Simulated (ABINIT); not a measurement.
# Band structure of SrCl₂

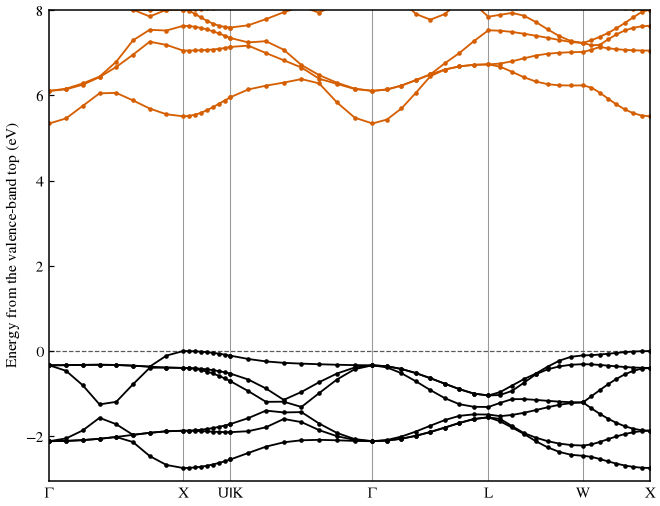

SrCl₂ in the cubic space group Fm3̄m, a = 6.977 Å. The plot shows bands computed with PBE in ABINIT (a plane-wave cutoff of 762 eV). Dots are the computed points. Zero is the top of the valence band.

On the lines shown, the highest filled state is at X, the lowest empty one at Γ. That makes an indirect gap of 5.34 eV. Vertical transitions start at 5.51 eV, at X. The top valence bands (6 of them) reach down to −2.7 eV. PBE as a rule gives too small a gap, so the measured one is probably larger.

| point | highest filled (eV) | lowest empty (eV) | difference (eV) |
| --- | --- | --- | --- |
| Γ | −0.33 | 5.34 | 5.68 |
| X | 0.00 | 5.51 | 5.51 |
| U | −0.11 | 5.96 | 6.07 |
| K | −0.11 | 5.96 | 6.07 |
| L | −1.04 | 6.73 | 7.77 |
| W | −0.10 | 6.24 | 6.34 |

Wall times in the study that this comes from, which may hold more runs than are used here (ABINIT, PBE, SrCl2, 3 atoms, cutoff 28 Ha), all on 1 thread of Intel Xeon Platinum 8559C (Emerald Rapids), shared host:

| run | k-mesh | wall time |
| --- | --- | --- |
| SCF | 6×6×6 | 33 s |
| bands | – | 60 s |

Each time is that of one step. Some steps read the files of earlier runs, which need not all be listed here.
